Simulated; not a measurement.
## The substitutional impurity Cr_Si in SiO2 (P3_121) at charge +1

How does the lattice of SiO2 (P3_121) respond to Cr_Si at charge +1, and which states lie at the filling edge? The model is a cell of 72 host atoms with 1 Si taken out and 1 Cr put in.

Method: plane-wave PAW DFT, r2SCAN; relaxation and single points of a defect supercell at fixed charge in a uniform background.

**1. Starting point**

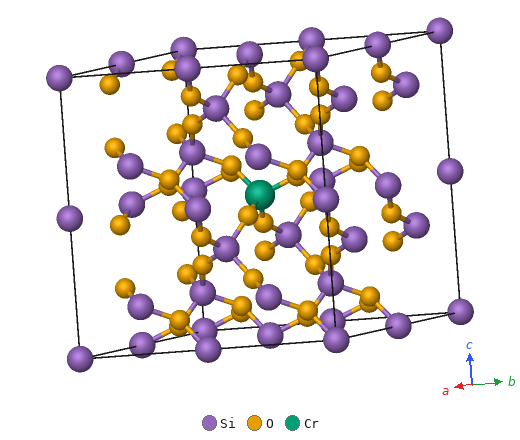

Start, viewed slightly off an axis; silicon purple, oxygen orange, chromium teal. Bonds to atoms that aren't drawn are left out. Some periodic images of atoms are drawn too.

The cell holds 72 atoms: 23 Si, 48 O and 1 Cr. Its edges and angles: a = 9.842 Å, b = 9.842 Å, c = 10.833 Å, α = 90.0°, β = 90.0°, γ = 120.0°. It derives from SiO2 (space group P3_121). Nearest the centre at fractional (0.266, 0.266, 0.500): Cr10 at 0.00 Å, O9 at 1.61 Å, O14 at 1.61 Å, O16 at 1.62 Å, O4 at 1.62 Å, Si30 at 3.06 Å, Si38 at 3.06 Å, Si12 at 3.06 Å. The cell carries charge +1.

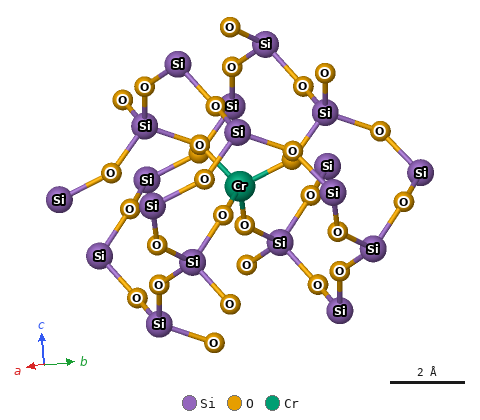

The atoms within 5 Å of the centre.

Known beforehand: the electronic dielectric constant, (2.49, 2.49, 2.52), and the static one, (4.64, 4.64, 4.86), computed on the host (DFPT, PBEsol, on the r2SCAN cell), and a cell off the functional's own equilibrium shifts the ionic part.

The cell's shortest repeat is 9.8 Å.

The run is spin-polarised, with the moment locked to 1 μB.

**2. Geometry, r2SCAN**

Each atom starts 0.05 Å or so off its site in a random direction: a symmetric start keeps its symmetry, and would miss off-centre moves and Jahn–Teller distortions. Forces are taken at one point at (¼, ¼, ¼). The cell holds 1 electron fewer than the neutral one, with a uniform background that keeps it neutral on the whole. The electron count is odd, so at least one spin is unpaired; this run locks the moment at 1 μB.

File qp1_M1.relax/input.yaml:

```yaml
crystal:
  lattice:
    - [9.84220413, 0.0, 0.0]
    - [-4.92110207, 8.52359881, 0.0]
    - [0.0, 0.0, 10.83306953]
  atoms:
    - { symbol: Si, position: [0.26551436, 0.26551436, 0.0] }
    - { symbol: Si, position: [0.0, 0.23448564, 0.33333333] }
    - { symbol: Si, position: [0.23448564, 0.0, 0.16666667] }
    - { symbol: O, position: [0.13451903, 0.2066065, 0.39229212] }
    - { symbol: O, position: [0.2933935, 0.42791253, 0.05895878] }
    - { symbol: O, position: [0.07208747, 0.36548097, 0.22562545] }
    - { symbol: O, position: [0.2066065, 0.13451903, 0.10770788] }
    - { symbol: O, position: [0.36548097, 0.07208747, 0.27437455] }
    - { symbol: O, position: [0.42791253, 0.2933935, 0.44104122] }
    - { symbol: Cr, position: [0.26551436, 0.26551436, 0.5], spin: 1.0 }
    - { symbol: Si, position: [0.0, 0.23448564, 0.83333333] }
    - { symbol: Si, position: [0.23448564, 0.0, 0.66666667] }
    - { symbol: O, position: [0.13451903, 0.2066065, 0.89229212] }
    - { symbol: O, position: [0.2933935, 0.42791253, 0.55895878] }
    - { symbol: O, position: [0.07208747, 0.36548097, 0.72562545] }
    - { symbol: O, position: [0.2066065, 0.13451903, 0.60770788] }
    - { symbol: O, position: [0.36548097, 0.07208747, 0.77437455] }
    - { symbol: O, position: [0.42791253, 0.2933935, 0.94104122] }
    - { symbol: Si, position: [0.26551436, 0.76551436, 0.0] }
    - { symbol: Si, position: [0.0, 0.73448564, 0.33333333] }
    - { symbol: Si, position: [0.23448564, 0.5, 0.16666667] }
    - { symbol: O, position: [0.13451903, 0.7066065, 0.39229212] }
    - { symbol: O, position: [0.2933935, 0.92791253, 0.05895878] }
    - { symbol: O, position: [0.07208747, 0.86548097, 0.22562545] }
    - { symbol: O, position: [0.2066065, 0.63451903, 0.10770788] }
    - { symbol: O, position: [0.36548097, 0.57208747, 0.27437455] }
    - { symbol: O, position: [0.42791253, 0.7933935, 0.44104122] }
    - { symbol: Si, position: [0.26551436, 0.76551436, 0.5] }
    - { symbol: Si, position: [0.0, 0.73448564, 0.83333333] }
    - { symbol: Si, position: [0.23448564, 0.5, 0.66666667] }
    - { symbol: O, position: [0.13451903, 0.7066065, 0.89229212] }
    - { symbol: O, position: [0.2933935, 0.92791253, 0.55895878] }
    - { symbol: O, position: [0.07208747, 0.86548097, 0.72562545] }
    - { symbol: O, position: [0.2066065, 0.63451903, 0.60770788] }
    - { symbol: O, position: [0.36548097, 0.57208747, 0.77437455] }
    - { symbol: O, position: [0.42791253, 0.7933935, 0.94104122] }
    - { symbol: Si, position: [0.76551436, 0.26551436, 0.0] }
    - { symbol: Si, position: [0.5, 0.23448564, 0.33333333] }
    - { symbol: Si, position: [0.73448564, 0.0, 0.16666667] }
    - { symbol: O, position: [0.63451903, 0.2066065, 0.39229212] }
    - { symbol: O, position: [0.7933935, 0.42791253, 0.05895878] }
    - { symbol: O, position: [0.57208747, 0.36548097, 0.22562545] }
    - { symbol: O, position: [0.7066065, 0.13451903, 0.10770788] }
    - { symbol: O, position: [0.86548097, 0.07208747, 0.27437455] }
    - { symbol: O, position: [0.92791253, 0.2933935, 0.44104122] }
    - { symbol: Si, position: [0.76551436, 0.26551436, 0.5] }
    - { symbol: Si, position: [0.5, 0.23448564, 0.83333333] }
    - { symbol: Si, position: [0.73448564, 0.0, 0.66666667] }
    - { symbol: O, position: [0.63451903, 0.2066065, 0.89229212] }
    - { symbol: O, position: [0.7933935, 0.42791253, 0.55895878] }
    - { symbol: O, position: [0.57208747, 0.36548097, 0.72562545] }
    - { symbol: O, position: [0.7066065, 0.13451903, 0.60770788] }
    - { symbol: O, position: [0.86548097, 0.07208747, 0.77437455] }
    - { symbol: O, position: [0.92791253, 0.2933935, 0.94104122] }
    - { symbol: Si, position: [0.76551436, 0.76551436, 0.0] }
    - { symbol: Si, position: [0.5, 0.73448564, 0.33333333] }
    - { symbol: Si, position: [0.73448564, 0.5, 0.16666667] }
    - { symbol: O, position: [0.63451903, 0.7066065, 0.39229212] }
    - { symbol: O, position: [0.7933935, 0.92791253, 0.05895878] }
    - { symbol: O, position: [0.57208747, 0.86548097, 0.22562545] }
    - { symbol: O, position: [0.7066065, 0.63451903, 0.10770788] }
    - { symbol: O, position: [0.86548097, 0.57208747, 0.27437455] }
    - { symbol: O, position: [0.92791253, 0.7933935, 0.44104122] }
    - { symbol: Si, position: [0.76551436, 0.76551436, 0.5] }
    - { symbol: Si, position: [0.5, 0.73448564, 0.83333333] }
    - { symbol: Si, position: [0.73448564, 0.5, 0.66666667] }
    - { symbol: O, position: [0.63451903, 0.7066065, 0.89229212] }
    - { symbol: O, position: [0.7933935, 0.92791253, 0.55895878] }
    - { symbol: O, position: [0.57208747, 0.86548097, 0.72562545] }
    - { symbol: O, position: [0.7066065, 0.63451903, 0.60770788] }
    - { symbol: O, position: [0.86548097, 0.57208747, 0.77437455] }
    - { symbol: O, position: [0.92791253, 0.7933935, 0.94104122] }
  host:
    repeats: [2, 2, 2]
    atoms:
      - { symbol: Si, position: [0.53102872, 0.53102872, 0.0] }
      - { symbol: Si, position: [0.0, 0.46897128, 0.66666667] }
      # ... 7 more atoms of the perfect host
total_charge: 1
basis:
  ecutwfc: 500
  xc_grid: 2
hamiltonian:
  xc: r2scan
  pseudopotentials: { kind: paw, paw: { folder: soft_1 } }
kpoints:
  mp_grid: { grid: [1, 1, 1], shift: [0.25, 0.25, 0.25] }
magnetization:
  spin_polarized: true
  initial_magnetization: 1
  spin_locking: { lock_magnetization: hard }
scf:
  occupations: { method: fixed }
  max_iter: 80
output:
  forces: true
  charged_corrections:
    epsilon: [2.49, 2.49, 2.52]
    static_epsilon: [4.64, 4.64, 4.86]
    defect_position: [0.265514, 0.265514, 0.5]
relax:
  f_tol: 0.02
  max_steps: 80
  random_displacement: { amplitude: 0.05, seed: 2080 }
checkpoint:
  write: "../qp1_M1.relax.run"
  compress: false
  write_wavefunctions: true
  write_every: 100000
```

The run is started by

```sh
dft run input.yaml --threads 4 --pin off --max-ram 15073MiB --backend cpu --events-out ev --progress --plain --runs-dir out
```

Numbers of over 12 decimals in the logs are rounded to 6 here.

The program printed:

```text
[... repeated set-up lines and file paths are left out, and long positions are rounded to six places ...]
Warning: This run holds its total moment fixed (magnetization.spin_locking.lock_magnetization: hard) and mixes its density by anderson or broyden (scf.mixing.algorithm, typed or taken by auto). [...]
Engine: dft, aarch64-unknown-linux-gnu
Pseudopotentials: kind: paw
Pseudopotential: Si, paw, valence charge 4, recommended cutoff 500 eV (meta_gga), soft_1/Si.paw
Pseudopotential: O, paw, valence charge 6, recommended cutoff 500 eV (meta_gga), soft_1/O.paw
Pseudopotential: Cr, paw, valence charge 14, recommended cutoff 500 eV (meta_gga), soft_1/Cr.paw
Functional definition: r2SCAN
  parameter k0 = 0.174
  parameter k1 = 0.065
  parameter a1 = 4.9479
  exchange = r2scan_x(k0 = k0, k1 = k1, a1 = a1)
  correlation = r2scan_c
Crystal: 72 atoms, lattice volume = 908.797 Å³
Basis set: ecut = 500 eV, 23025 PW (Γ), exchange–correlation on 144×144×160 points (8 copies of the dense FFT grid, shifted against one another)
Bands: 269, of which v1, the nominal top of the filled ones, is band 197 counted from 1 (196 counted from 0)
Symmetry: 1 space group operations
k-points: 1
Non-local potential: Si, projectors of the file, l = 0: 2, l = 1: 2, l = 2: 1
Non-local potential: O, projectors of the file, l = 0: 2, l = 1: 2, l = 2: 1
Non-local potential: Cr, projectors of the file, l = 0: 3, l = 1: 2, l = 2: 3, l = 3: 1
PAW form: soft (Blöchl's): semilocal exchange-correlation on the pseudo side does not see the compensation charge
PAW frozen core: Si, regenerated for the run's functional (the file was generated under x = pbe(κ = 0.804, μ = 0.219515), c = pbe(β = 0.066725))
PAW frozen core: O, regenerated for the run's functional (the file was generated under x = pbe(κ = 0.804, μ = 0.219515), c = pbe(β = 0.066725))
PAW frozen core: Cr, regenerated for the run's functional (the file was generated under x = pbe(κ = 0.804, μ = 0.219515), c = pbe(β = 0.066725))
PAW one-centre angular grid: Si, 302 points (default); XC on 160 Gauss nodes
PAW one-centre angular grid: O, 302 points (default); XC on 160 Gauss nodes
PAW one-centre angular grid: Cr, 590 points (default); XC on 160 Gauss nodes
Initial density: superposition of atomic densities (chi_scale 0.1, normalization cell, long waves kept (reshape's long-wave potential 0.47 eV rms))
Starting moments: Σ|m| = 1 μB on 1 of 72 sites
Initial wavefunctions: pseudopotential atomic-orbital guess
Functional: x = r2scan, c = r2scan; τ floored in thin density (d = 2e-4 eV/Å³)
SCF iter   1: F=—  HF=-45492.675348 eV  |F-HF|=—  |Δ(HF+E_count)|=         —  Δρ=6.63e-2 (↑6.63e-2 ↓6.58e-2)  dr2=1.45e2  dr2_τ=4.06e0  dr2_m=1.63e-1  M=1.000 μB ∫|m|=1.231 μB  β_m=1.20  ethr=3.10e-3  ⟨swp⟩=5.0  Hψ=1746  notcnv=0  defer=136
preconditioner: auto → Resta (q_TF=auto, 2.373 Å⁻¹)  ε∞=2.7  [insulator: Δε(μ)=0.101 eV  Ē_g=18.745 eV  n_scr=212 (ndim 8)  ℏωp=24.2 eV  f_vac=0.005  ε∞_Penn≈2.7]
spin=Collinear: Resta preconditioning applied to the charge; magnetization (m = ρ↑ − ρ↓) channel mixes plain (no charge-response kernel on spin).
SCF iter   2: F=—  HF=-45463.682344 eV  |F-HF|=—  |Δ(HF+E_count)|=    2.90e1  Δρ=3.25e-2 (↑3.25e-2 ↓3.25e-2)  dr2=3.69e1  dr2_τ=4.27e-1  dr2_m=1.70e-3  M=1.000 μB ∫|m|=1.248 μB  β_m=1.20  ethr=3.10e-3  ⟨swp⟩=3.0  Hψ=959  notcnv=0  defer=140  κ⁻¹=1.0e0(r=1)
SCF iter   3: F=—  HF=-45461.136504 eV  |F-HF|=—  |Δ(HF+E_count)|=    2.55e0  Δρ=1.63e-2 (↑1.63e-2 ↓1.63e-2)  dr2=5.03e0  dr2_τ=9.18e-2  dr2_m=9.66e-4  M=1.000 μB ∫|m|=1.234 μB  β_m=1.20  ethr=3.10e-3  ⟨swp⟩=2.5  Hψ=797  notcnv=0  defer=141  κ⁻¹=5.7e-2(r=2)
SCF iter   4: F=—  HF=-45461.767791 eV  |F-HF|=—  |Δ(HF+E_count)|=   6.31e-1  Δρ=1.06e-2 (↑1.06e-2 ↓1.06e-2)  dr2=1.83e0  dr2_τ=4.15e-2  dr2_m=1.03e-3  M=1.000 μB ∫|m|=1.210 μB  β_m=1.20  ethr=1.28e-3  ⟨swp⟩=2.0  Hψ=559  notcnv=0  defer=141  κ⁻¹=1.6e-2(r=3)
SCF iter   5: F=—  HF=-45462.043209 eV  |F-HF|=—  |Δ(HF+E_count)|=   2.75e-1  Δρ=4.20e-3 (↑4.20e-3 ↓4.20e-3)  dr2=3.26e-1  dr2_τ=8.13e-3  dr2_m=8.63e-4  M=1.000 μB ∫|m|=1.225 μB  β_m=1.20  ethr=4.66e-4  ⟨swp⟩=2.0  Hψ=607  notcnv=0  defer=140  κ⁻¹=9.3e-3(r=4)
SCF iter   6: F=—  HF=-45462.121513 eV  |F-HF|=—  |Δ(HF+E_count)|=   7.83e-2  Δρ=1.14e-3 (↑1.14e-3 ↓1.09e-3)  dr2=3.00e-2  dr2_τ=6.95e-4  dr2_m=6.61e-5  M=1.000 μB ∫|m|=1.201 μB  β_m=1.20  ethr=8.29e-5  ⟨swp⟩=3.0  Hψ=816  notcnv=0  defer=141  κ⁻¹=1.4e-4(r=5)
SCF iter   7: F=—  HF=-45462.135533 eV  |F-HF|=—  |Δ(HF+E_count)|=   1.40e-2  Δρ=5.46e-4 (↑5.46e-4 ↓5.30e-4)  dr2=5.28e-3  dr2_τ=1.41e-4  dr2_m=7.11e-5  M=1.000 μB ∫|m|=1.200 μB  β_m=1.20  ethr=7.64e-6  ⟨swp⟩=3.0  Hψ=799  notcnv=0  defer=141  κ⁻¹=2.3e-5(r=6)
SCF iter   8: F=—  HF=-45462.139848 eV  |F-HF|=—  |Δ(HF+E_count)|=   4.31e-3  Δρ=3.46e-4 (↑3.46e-4 ↓2.78e-4)  dr2=1.75e-3  dr2_τ=3.98e-5  dr2_m=3.32e-5  M=1.000 μB ∫|m|=1.197 μB  β_m=1.20  ethr=1.34e-6  ⟨swp⟩=2.0  Hψ=872  notcnv=0  defer=141  κ⁻¹=1.1e-5(r=7)
SCF iter   9: F=—  HF=-45462.141939 eV  |F-HF|=—  |Δ(HF+E_count)|=   2.09e-3  Δρ=2.50e-4 (↑2.50e-4 ↓1.26e-4)  dr2=4.49e-4  dr2_τ=7.60e-6  dr2_m=4.43e-5  M=1.000 μB ∫|m|=1.197 μB  β_m=1.20  ethr=4.46e-7  ⟨swp⟩=2.0  Hψ=799  notcnv=0  defer=141  κ⁻¹=1.6e-6(r=8)
[...]
relax step   6: F+E_penalty+E_count = -45466.00455105 eV  Δ(F+E_penalty+E_count) = -3.490e-4 eV  max|allowed force component| = 1.530e-2 eV/Å  Δτ_max = 0.0077 Å  (9 SCF iters, accepted)
NSCF: frozen V_eff on 1 k-points
the band table was solved once a step of the walk had ended and its energy, with any forces and stress, was formed, with the checks that follow a solve (2928 applications of the Hamiltonian). They found nothing against the state; [...]
iter 1 solved again at ethr=1.34e-11 eV; its pass at ethr=3.10e-3 eV (dr2=5.27e-8 eV) is discarded
SCF iter   1: F=—  HF=-45466.004551 eV  |F-HF|=—  |Δ(HF+E_count)|=         —  Δρ=2.25e-6 (↑2.25e-6 ↓1.68e-6)  dr2=5.26e-8  dr2_τ=1.18e-9  dr2_m=1.25e-9  M=1.000 μB ∫|m|=1.270 μB  β_m=1.20  ethr=1.34e-11  ⟨swp⟩=1.0  Hψ=1498  notcnv=0
SCF iter   2: F=-45466.004551 eV  HF=-45466.004551 eV  |F-HF|=4.66e-8  |Δ(HF+E_count)|=   2.55e-8  Δρ=1.91e-6 (↑1.91e-6 ↓1.38e-6)  dr2=3.68e-8  dr2_τ=7.03e-10  dr2_m=9.30e-10  M=1.000 μB ∫|m|=1.270 μB  ethr=1.34e-11  ⟨swp⟩=3.0  Hψ=1043  notcnv=0
SCF 7 converged in 2 iterations: F = -45466.004551 eV  dr2 = 3.68e-8
NSCF: frozen V_eff on 1 k-points
the band table was solved once a step of the walk had ended and its energy, with any forces and stress, was formed, with the checks that follow a solve (1906 applications of the Hamiltonian). They found nothing against the state; [...]
SCF converged after 2 iterations
Stability not checked: this state was not tested for a lower state beside it, because the mixer in use, unlike msr1, does not test its closes by its own steps (another_mixer; see scf.mixing.algorithm and scf.lower_state_search)
Magnetization: 1.0000 μB (197.0000 up, 196.0000 down)
Absolute magnetization: 1.2851 μB (∫|ρ↑−ρ↓|, with the PAW one-centre terms)
Spin contamination: 0.0187 ħ² per cell (⟨S²⟩ above its minimum at these occupations)
Per-site moments (μB) at R_I (Å): [(2.334175301045839e-6, 0.665345), (0.000778733, 0.659098), (1.6240317000319027e-5, 0.664022), [... 69 left out ...]
Free energy (F): -45466.004551 eV
Harris-Foulkes:  -45466.004551 eV  (|F-HF|=4.66e-8)
Internal energy: -45466.004551 eV  (E = F + TS)
E sigma→0 (E₀):  -45466.004551 eV
Fermi energy:    3.124547 (↑ 3.124547, ↓ 2.118298) eV
--- Per-component energies (eV) ---
  E_band       = -2309.901108
  E_kinetic    = 9629.345572
  E_local      = -26006.289610  (includes V_loc(G=0)·N_el)
  E_nonlocal   = 3006.452035
  E_hartree    = 9758.057360
  E_xc         = -4767.181848
  E_vxc        = -6316.936843  (∫ρ·V_xc dr)
  E_paw        = -21105.137291  (= ΣΔE_a)
  E_vpaw       = -2535.807061  (= ΣTr[D̂ρ^β])
  E_aug_tail   = 0.014138  (compensation charges beyond the density's cutoff)
  E_vtau       = 397.206297  (kinetic-family band-sum trace: ∫τ·v_τ [+ j·A + Jᵃ·Aᵃ] dr)
  E_ewald      = -15977.701445
  E_core_change = -3.563462  (= ΣΔE_core)
  E_smearing   = -0.000000  (= −TS)
  E_closure    = 0.000000  (closes the sum)
  E_deformation_potential = 11.935281  (in the stress; not in F)
  Σ components = -45466.004551   (vs F -45466.004551, Δ=0.00e0)
--- Forces (eV/Å), atoms counted from 1 ---
  atom   1  Si     0.00064380    -0.00020383    -0.00076853
  atom   2  Si     0.00327047     0.00162399     0.00021459
  [... 1 atom left out ...]
  atom   4  O     -0.01049033    -0.00059528    -0.01533118
  [... 4 atoms left out ...]
  atom   9  O      0.00153309     0.00278289    -0.00062683
  atom  10  Cr     0.01188887     0.00601703     0.00086228
  [... 1 atom left out ...]
  atom  12  Si    -0.00055505     0.00377026    -0.00029467
  [... 1 atom left out ...]
  atom  14  O      0.00152543    -0.00251051     0.00036776
  [... 1 atom left out ...]
  atom  16  O      0.00045613    -0.00505111     0.01268530
  [... 13 atoms left out ...]
  atom  30  Si     0.00145059    -0.00011571    -0.00608889
  [... 1 atom left out ...]
  atom  32  O      0.00153189    -0.00404919     0.00001639
  [... 5 atoms left out ...]
  atom  38  Si    -0.00746264     0.00195684     0.00624375
  [... 34 atoms left out ...]
  max |Σ_I F_I| component: 2.59e-3 eV/Å
--- Charged-cell corrections in eV (Makov–Payne, q = +1.000 e, ε = [4.640, 4.640, 4.860]) ---
  F (periodic)     = -45466.004551  (uncorrected; the corrections below are reported, never added to it)
  E_corr1          = +0.447975  (monopole, q²α_M/2ε̄L, of the cell on which ε is isotropic)
  F Makov-Payne    = -45465.556577  (F + E_corr1; no measured alignment; for a localised charge, not one spread in a band: unchecked)
  no potential alignment in this run, which stands beside a crystal: run the host's input off dft write-host-input, and read the two finished runs by dft place-levels (neither reads a slab, a wire or a sheet, whose cell leaves a vacuum)
--- Band table (eV) ---
  k-point 0 ↑: bands = ["-73.5642", "-43.8280", "-43.7889", "-43.6130", [... 261 left out ...] "14.8566", "14.9046", "15.0015", "15.0725"]
  k-point 0 ↓: bands = ["-72.2616", "-42.9259", "-42.6544", "-41.7213", [... 261 left out ...] "14.8617", "14.9097", "15.0068", "15.0781"]
--- Relaxed structure (6 steps of the walk, 6 accepted, 0 SCFs on fresh bases) ---
  F+E_penalty+E_count = -45466.00455105 eV   max|allowed force component| = 1.530e-2 eV/Å
  atoms:
    - { symbol: Si, position: [0.267185, 0.266536, 0.000673] }
    - { symbol: Si, position: [-0.006881, 0.233739, 0.329551] }
    [... 1 atom left out ...]
    - { symbol: O, position: [0.134087, 0.204680, 0.385953] }
    [... 4 atoms left out ...]
    - { symbol: O, position: [0.441983, 0.293960, 0.448078] }
    - { symbol: Cr, position: [0.269234, 0.268646, 0.500724] }
    [... 1 atom left out ...]
    - { symbol: Si, position: [0.234363, -0.007566, 0.671799] }
    [... 1 atom left out ...]
    - { symbol: O, position: [0.294670, 0.441491, 0.553251] }
    [... 1 atom left out ...]
    - { symbol: O, position: [0.205328, 0.133441, 0.615453] }
    [... 13 atoms left out ...]
    - { symbol: Si, position: [0.230239, 0.505738, 0.671550] }
    [... 1 atom left out ...]
    - { symbol: O, position: [0.293690, 0.930342, 0.558200] }
    [... 5 atoms left out ...]
    - { symbol: Si, position: [0.506345, 0.229558, 0.329836] }
    [... 34 atoms left out ...]
```

It took 4.8 min on 4 threads of Arm Neoverse V2, shared host; peak memory 3.7 GiB.

(Continued in part 2 of 2.)

[Logs are printed without paths, hosts, clocks, repeated set-up lines and the standing remarks that a program may print on its own settings, such as how far it seeks lower states.]

[Hosts, paths, dates, database ids (printed as entryN), source tags and the programs' standing remarks are cut or masked in the printed files.]

[A defect's name tells the site on which it was built; relaxed atoms can leave that site.]

[For some hosts the program warned that the k-mesh of the response run may be too coarse for force constants and the static dielectric constant; such warnings are not shown here.]
